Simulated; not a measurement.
# Thermal expansion of NaI

NaI, cubic, space group Fm3̄m (No. 225), a = 6.260 Å. Computed with LDA phonons in the quasi-harmonic approximation.

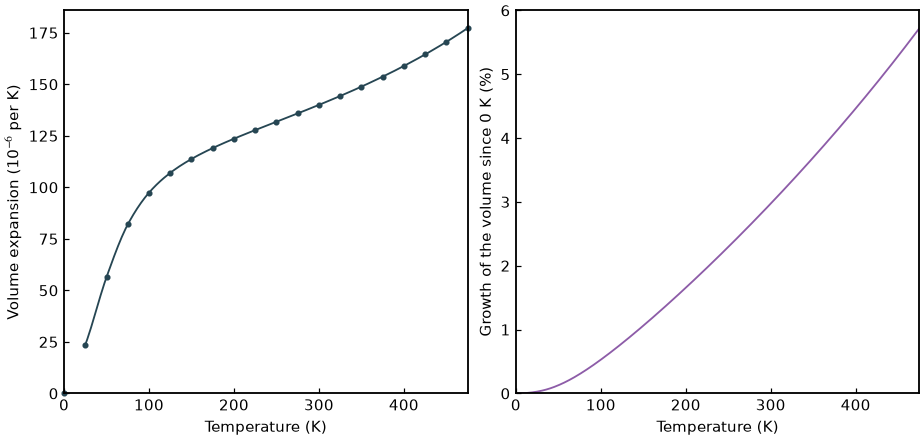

At 300 K the volume grows by 140.0 × 10⁻⁶ per kelvin, which is 46.7 × 10⁻⁶ for a length. From 0 to 475 K the volume grows by 5.72 % in all. The quasi-harmonic approximation behind this lets the phonons depend on the volume and on nothing else, which fails near melting.

Measured cost of this study's runs, whether or not they are used above (unnamed code, LDA, NaI, 2 atoms), all on 8 threads of Arm Neoverse V1, shared host:

| run | k-mesh | cutoff | q-mesh | runs | wall time |
| --- | --- | --- | --- | --- | --- |
| SCF | 6×6×6 | 420 eV | – | 1 | 0.37 s |
| cell relaxation | 6×6×6 | 420 eV | – | 2 | 0.71 to 1.5 s each |
| cell relaxation | 8×8×8 | 420 eV | – | 1 | 1.5 s |
| cell relaxation | 8×8×8 | 550 eV | – | 1 | 1.2 s |
| DFPT phonons and thermal expansion | 8×8×8 | 550 eV | 4×4×4 | 1 | 13 min |
